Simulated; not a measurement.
Single-point calculation of Cu₈Sn₈SO₂ (part 1 of 2)

- system: Cu₈Sn₈SO₂ (slab, 19 atoms in the cell)
- method: DFT PBE+D3(BJ), scalar-relativistic, plane waves, PAW, no spin polarisation

The structure derives from an entry of the Crystallography Open Database. It belongs to a series of runs on one base structure; here: the whole at its places in the relaxed adsorbed structure. Figures and captions count atoms from 1; the log counts them from 0 in places.

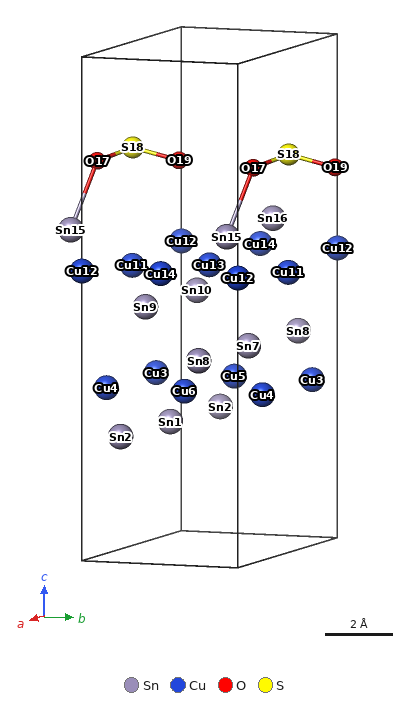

The input geometry (ball-and-stick view of the cell of the calculation, with the vacuum cut short, seen slightly off an axis; atoms are numbered from 1 in the order of the input). An atom can appear more than once, as a periodic image.

## Input file
```yaml
crystal:
  lattice:
    - [8.2577541742, 0.0, 0.0]
    - [0.0, 4.992018939, 0.0]
    - [0.0, 0.0, 23.9595207442]
  atoms:
    - { symbol: Sn, position: [0.5, 0.25, 0.3338964951] }
    - { symbol: Sn, position: [0.0, 0.25, 0.3338964951] }
    - { symbol: Cu, position: [0.25, 0.0, 0.3836430723] }
    - { symbol: Cu, position: [0.75, 0.0, 0.3836430723] }
    - { symbol: Cu, position: [0.25, 0.5, 0.3836430723] }
    - { symbol: Cu, position: [0.75, 0.5, 0.3836430723] }
    - { symbol: Sn, position: [0.5, 0.75, 0.4333896495] }
    - { symbol: Sn, position: [0.0, 0.75, 0.4333896495] }
    - { symbol: Sn, position: [0.7581246205, 0.2552481929, 0.4876537492] }
    - { symbol: Sn, position: [0.2438993022, 0.2574671694, 0.4889328664] }
    - { symbol: Cu, position: [0.4991511444, 0.0054649184, 0.5276937717] }
    - { symbol: Cu, position: [0.0028330621, 0.0044477651, 0.5395275798] }
    - { symbol: Cu, position: [0.4995568254, 0.4997315616, 0.5326872874] }
    - { symbol: Cu, position: [0.0031211217, 0.5095262279, 0.5407851041] }
    - { symbol: Sn, position: [0.7380353181, 0.7635486616, 0.579258077] }
    - { symbol: Sn, position: [0.2640903386, 0.7566246658, 0.5845580004] }
    - { symbol: O, position: [0.6278898461, 0.8624439155, 0.662395699] }
    - { symbol: S, position: [0.4578669586, 0.982339123, 0.6738400334] }
    - { symbol: O, position: [0.449079002, 1.272551554, 0.6598899774] }
basis:
  ecutwfc: 420
kpoints:
  mp_grid: { grid: [3, 4, 1] }
hamiltonian:
  xc: pbe
  dispersion: d3bj
scf:
  occupations: { method: gaussian, width: 0.1 }
output:
  forces: true
  eigenvalues: true
  write_density: true
  volumetric_format: npy
efield:
  axis: 3
  dipole_correction: true
  ramp_width: 0.04
```

Command:
```bash
dft run input.yaml --threads 4 --pin off --max-ram 10240MiB --backend cpu --events-out ev --progress --plain --runs-dir out
```

## The program's output
```
Engine: dft, x86_64-unknown-linux-gnu
Pseudopotentials: kind: paw
Pseudopotential: Sn, paw, valence charge 14, recommended cutoff 420 eV (normal), Sn.paw
Pseudopotential: Cu, paw, valence charge 19, recommended cutoff 420 eV (normal), Cu.paw
Pseudopotential: O, paw, valence charge 6, recommended cutoff 420 eV (normal), O.paw
Pseudopotential: S, paw, valence charge 6, recommended cutoff 420 eV (normal), S.paw
Functional definition: PBE
  parameter kappa = 0.804
  parameter beta = 0.06672455060314922
  exchange = pbe_x(kappa = kappa, mu = beta*pi^2/3)
  correlation = pbe_c(beta = beta)
Crystal: 19 atoms, lattice volume = 987.680 Å³
Basis set: ecut = 420 eV, 19319 PW (Γ), exchange–correlation on 120×72×324 points (8 copies of the dense FFT grid, shifted against one another)
Bands: 170, of which v1, the nominal top of the filled ones, is band 141 counted from 1 (140 counted from 0)
Symmetry: 1 space group operations
Space group: P1 (ITA 1), of the structure as read, at distance tolerance 1.0e-4 Å
k-points: 7 of 12 (time reversal used)
Non-local potential: Sn, projectors of the file, l = 0: 2, l = 1: 2, l = 2: 2, l = 3: 2
Non-local potential: Cu, projectors of the file, l = 0: 3, l = 1: 2, l = 2: 3, l = 3: 1
Non-local potential: O, projectors of the file, l = 0: 2, l = 1: 2, l = 2: 1
Non-local potential: S, projectors of the file, l = 0: 2, l = 1: 2, l = 2: 2
PAW form: soft (Blöchl's): semilocal exchange-correlation on the pseudo side does not see the compensation charge
PAW one-centre angular grid: Sn, 590 points (default); XC on 64 Gauss nodes
PAW one-centre angular grid: Cu, 590 points (default); XC on 64 Gauss nodes
PAW one-centre angular grid: O, 110 points (default); XC on 64 Gauss nodes
PAW one-centre angular grid: S, 110 points (default); XC on 64 Gauss nodes
Initial density: superposition of atomic densities (neutral atoms: chi_scale 0, normalization atom), corrected by the library's trained network
Initial wavefunctions: pseudopotential atomic-orbital guess
Functional: x = pbe(κ = 0.804, μ = 0.2195149727645171), c = pbe(β = 0.06672455060314922)
SCF iter   1: F=—  HF=-103232.191875 eV  |F-HF|=—  |Δ(HF+E_count)|=         —  Δρ=2.93e-3  dr2=2.63e-1  ethr=1.77e-3  p=-0.165 e·Å  D=-3.02e-2 V/Å  ΔV_dip=0.72 eV  dr2_dipole=4.94e-2  V_vac-E_F(+/−)=4.96/4.24 eV  ⟨swp⟩=7.7  Hψ=5576  notcnv=0  defer=67
efield: sawtooth ramp at fractional position 0.9839 (placed from the atoms, in the widest stretch of the axis that holds none; the zero of the levels goes with the place), width 0.0400; the density the first Hamiltonian is built on has a dipole p = -0.165 e·Å; the dipole correction subtracts the counter field D = -3.02e-2 V/Å, which shifts the + side's vacuum level by +0.72 eV against the − side's; the planar-averaged density in the ramp window peaks in size at 1.4e-5 e/Å³
preconditioner: auto → LDOS  [metal: Δε(μ)=0.080 eV  Ē_g=14.150 eV  σ=0.100 eV  W_gap=0.42  n_scr=178 (ndim 8)  ℏωp=17.4 eV  f_vac=0.603  D(μ)=6.27/eV (n_scr^D=18)  β→1.0]
SCF iter   2: F=—  HF=-103232.193938 eV  |F-HF|=—  |Δ(HF+E_count)|=   2.06e-3  Δρ=3.11e-3  dr2=1.46e-1  ethr=9.32e-5  p=-0.174 e·Å  D=-3.20e-2 V/Å  ΔV_dip=0.77 eV  dr2_dipole=7.17e-3  V_vac-E_F(+/−)=5.07/4.31 eV  ⟨swp⟩=2.0  Hψ=1985  notcnv=0  defer=146
SCF iter   3: F=—  HF=-103232.179651 eV  |F-HF|=—  |Δ(HF+E_count)|=   1.43e-2  Δρ=1.56e-3  dr2=1.66e-2  ethr=5.18e-5  p=-0.161 e·Å  D=-2.96e-2 V/Å  ΔV_dip=0.71 eV  dr2_dipole=6.25e-4  V_vac-E_F(+/−)=5.00/4.29 eV  ⟨swp⟩=2.0  Hψ=1565  notcnv=0  defer=146
SCF iter   4: F=—  HF=-103232.177185 eV  |F-HF|=—  |Δ(HF+E_count)|=   2.47e-3  Δρ=6.01e-4  dr2=2.84e-3  ethr=5.90e-6  p=-0.162 e·Å  D=-2.97e-2 V/Å  ΔV_dip=0.71 eV  dr2_dipole=1.83e-4  V_vac-E_F(+/−)=5.00/4.29 eV  ⟨swp⟩=2.0  Hψ=1921  notcnv=0  defer=146
SCF iter   5: F=—  HF=-103232.176959 eV  |F-HF|=—  |Δ(HF+E_count)|=   2.25e-4  Δρ=1.36e-4  dr2=2.40e-4  ethr=1.01e-6  p=-0.161 e·Å  D=-2.95e-2 V/Å  ΔV_dip=0.71 eV  dr2_dipole=3.99e-5  V_vac-E_F(+/−)=5.00/4.29 eV  ⟨swp⟩=2.0  Hψ=1422  notcnv=0  defer=146
SCF iter   6: F=—  HF=-103232.176993 eV  |F-HF|=—  |Δ(HF+E_count)|=   3.39e-5  Δρ=1.04e-4  dr2=8.47e-5  ethr=8.50e-8  p=-0.161 e·Å  D=-2.95e-2 V/Å  ΔV_dip=0.71 eV  dr2_dipole=5.11e-6  V_vac-E_F(+/−)=5.00/4.29 eV  ⟨swp⟩=2.0  Hψ=1871  notcnv=0  defer=146
SCF iter   7: F=—  HF=-103232.177155 eV  |F-HF|=—  |Δ(HF+E_count)|=   1.62e-4  Δρ=4.04e-5  dr2=1.54e-5  ethr=3.00e-8  p=-0.161 e·Å  D=-2.94e-2 V/Å  ΔV_dip=0.71 eV  dr2_dipole=1.45e-6  V_vac-E_F(+/−)=5.00/4.29 eV  ⟨swp⟩=2.0  Hψ=2059  notcnv=0  defer=126
SCF iter   8: F=—  HF=-103232.177159 eV  |F-HF|=—  |Δ(HF+E_count)|=   3.95e-6  Δρ=1.20e-5  dr2=1.75e-6  ethr=5.47e-9  p=-0.161 e·Å  D=-2.95e-2 V/Å  ΔV_dip=0.71 eV  dr2_dipole=1.84e-7  V_vac-E_F(+/−)=5.00/4.30 eV  ⟨swp⟩=2.0  Hψ=1433  notcnv=0  defer=126
SCF iter   9: F=—  HF=-103232.177162 eV  |F-HF|=—  |Δ(HF+E_count)|=   2.35e-6  Δρ=8.78e-6  dr2=5.85e-7  ethr=6.21e-10  p=-0.161 e·Å  D=-2.95e-2 V/Å  ΔV_dip=0.71 eV  dr2_dipole=6.53e-9  V_vac-E_F(+/−)=5.00/4.30 eV  ⟨swp⟩=2.0  Hψ=1977  notcnv=0  defer=126
SCF iter  10: F=-103232.177163 eV  HF=-103232.177162 eV  |F-HF|=3.04e-7  |Δ(HF+E_count)|=   7.17e-7  Δρ=2.54e-6  dr2=7.37e-8  ethr=3.55e-11  p=-0.161 e·Å  D=-2.95e-2 V/Å  ΔV_dip=0.71 eV  dr2_dipole=1.99e-9  V_vac-E_F(+/−)=5.00/4.30 eV  ⟨swp⟩=19.6  Hψ=7579  notcnv=0
SCF 1 converged in 10 iterations: F = -103232.177163 eV  dr2 = 7.37e-8
  greatest PAW one-centre occupation: 1.000 electrons in one spin orbital (limit 2), on the Cu atom at site 13 (counted from 0), in its partial waves of l = 0
```

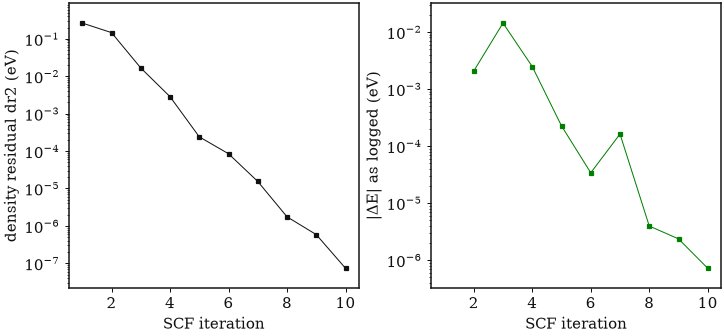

Convergence of the self-consistent field: density residual dr2 and size of the energy change against the SCF iteration. The residual falls at every step.

```
SCF converged after 10 iterations
Free energy (F): -103232.177163 eV
Harris-Foulkes:  -103232.177162 eV  (|F-HF|=3.04e-7)
Internal energy: -103232.142523 eV  (E = F + TS)
E sigma→0 (E₀):  -103232.159843 eV
Entropy (-TS):   -0.034640 eV (-1.823 meV/atom)
Fermi energy:    1.141362 eV
Dipole field:    D = -0.029478 V/Å  (p = -0.160898 e·Å, saw-weighted, corrected)
Work function:   Φ+ = 5.0012 eV   Φ− = 4.2950 eV
Levels:          The Fermi level and band energies are counted from a zero that moves with the ramp; work functions are not
--- Per-component energies (eV) ---
  E_band       = -7137.686727
  E_kinetic    = 4348.464717
  E_local      = -365875.246255  (includes V_loc(G=0)·N_el)
  E_nonlocal   = 2989.554807
  E_hartree    = 179957.232936
  E_xc         = -4013.701767
  E_vxc        = -1958.142860  (∫ρ·V_xc dr)
  E_paw        = -47319.375122  (= ΣΔE_a)
  E_vpaw       = -6550.510616  (= ΣTr[D̂ρ^β])
  E_aug_tail   = 0.007076  (compensation charges beyond the density's cutoff)
  E_efield     = 0.002371  (sawtooth field / dipole correction)
  E_vefield    = -6.234773  (∫n·V_field dr)
  E_ewald      = 126686.357576
  E_disp       = -5.438862  (pairwise vdW)
  E_smearing   = -0.034640  (= −TS)
  E_closure    = -0.000000  (closes the sum)
  Σ components = -103232.177163   (vs F -103232.177163, Δ=0.00e0)
--- Forces (eV/Å), atoms counted from 1 ---
  atom   1  Sn    -0.01206796     0.06514900     0.26551666
  atom   2  Sn    -0.02349214     0.02449939     0.32206964
  atom   3  Cu    -0.01592952     0.08208848     0.14283003
  atom   4  Cu     0.02365326     0.09826358     0.16793357
  atom   5  Cu    -0.01534493    -0.06240090     0.16516839
  atom   6  Cu     0.02033865    -0.07263361     0.09970483
  atom   7  Sn    -0.03248637    -0.14468892    -0.95756872
  atom   8  Sn     0.05453232     0.00999944    -0.20726434
  atom   9  Sn    -0.00078687     0.00339379     0.00015044
  atom  10  Sn    -0.00098733    -0.00207396     0.00009650
  atom  11  Cu     0.00172597     0.00177919     0.00210131
  atom  12  Cu     0.00064900    -0.00116462     0.00004424
  atom  13  Cu     0.00076642    -0.00216318    -0.00143535
  atom  14  Cu    -0.00073781     0.00085574    -0.00023449
  atom  15  Sn    -0.00179685    -0.00019783     0.00126049
  atom  16  Sn     0.00214428     0.00033121     0.00054893
  atom  17  O      0.00296491    -0.00778214    -0.00133539
  atom  18  S      0.00668324    -0.02800036     0.00871226
  atom  19  O     -0.00983224     0.03475447    -0.00828189
  max |Σ_I F_I| component: 1.71e-5 eV/Å
--- Band table (eV; the first three rows and the last of 7) ---
  k-point 0: bands = ["-111.8236", "-111.7638", "-111.6764", "-111.6505", "-111.6446", "-111.6433", "-111.6269", "-111.6111", "-69.2680", "-69.2140", "-69.2088", "-69.1538", "-69.1329", "-69.1174", "-69.0897", "-69.0836", "-69.0731", "-69.0725", "-69.0663", "-69.0548", "-69.0483", "-69.0380", "-69.0336", "-69.0326", "-69.0180", "-68.9935", "-68.9571", "-68.9524", "-68.9307", "-68.9244", "-68.9164", "-68.8930", "-21.3296", "-20.4372", "-20.4261", "-20.3755", "-20.3355", "-20.3096", "-20.1909", "-20.1851",
      "-20.1704", "-20.1632", "-20.1559", "-20.1375", "-20.1338", "-20.1289", "-20.1250", "-20.1036", "-20.1008", "-20.0963", "-20.0933", "-20.0888", "-20.0803", "-20.0740", "-20.0696", "-20.0600", "-20.0580", "-20.0547", "-20.0525", "-20.0498", "-20.0451", "-20.0433", "-20.0409", "-20.0382", "-20.0349", "-20.0298", "-20.0269", "-20.0171", "-20.0136", "-20.0093", "-20.0021", "-19.9948", "-19.9673", "-18.9379", "-10.0573", "-9.2076", "-7.7719", "-7.2294", "-7.0963", "-6.4564",
      "-6.0071", "-5.5622", "-5.3414", "-5.1387", "-5.0987", "-4.3719", "-4.1429", "-4.0964", "-3.1593", "-3.0887", "-2.9105", "-2.8839", "-2.8472", "-2.7571", "-2.6788", "-2.6216", "-2.5862", "-2.5379", "-2.4819", "-2.3976", "-2.3495", "-2.2926", "-2.1790", "-2.1431", "-2.1263", "-2.0648", "-2.0364", "-1.9747", "-1.9506", "-1.9289", "-1.8857", "-1.8057", "-1.7952", "-1.7605", "-1.7275", "-1.6836", "-1.6575", "-1.6556", "-1.4962", "-1.4340",
      "-1.4217", "-1.3693", "-1.3341", "-1.2739", "-1.2469", "-1.2171", "-1.1668", "-1.1594", "-1.1345", "-1.0046", "-0.9375", "-0.4377", "-0.3212", "-0.1046", "0.0070", "0.0425", "0.1427", "0.1923", "0.2471", "0.7747", "0.9893", "1.2131", "1.4519", "1.8609", "2.0109", "2.2275", "2.6674", "3.1873", "3.3318", "3.3520", "3.6756", "4.2512", "4.6157", "4.7555", "5.0288", "5.1427", "5.2250", "5.2461", "5.3077", "5.3846",
      "5.5194", "5.7173", "6.0719", "6.2135", "6.3204", "6.3573", "6.4964", "6.6295", "6.9107", "7.2538"]
```

Timing: the PBE+D3(BJ) single point behind this (19 atoms in its input) needed 21 s on 4 threads of Intel Xeon 6975P-C (Granite Rapids), with a peak memory of 3.3 GiB. The host was shared, and the program was a development build.
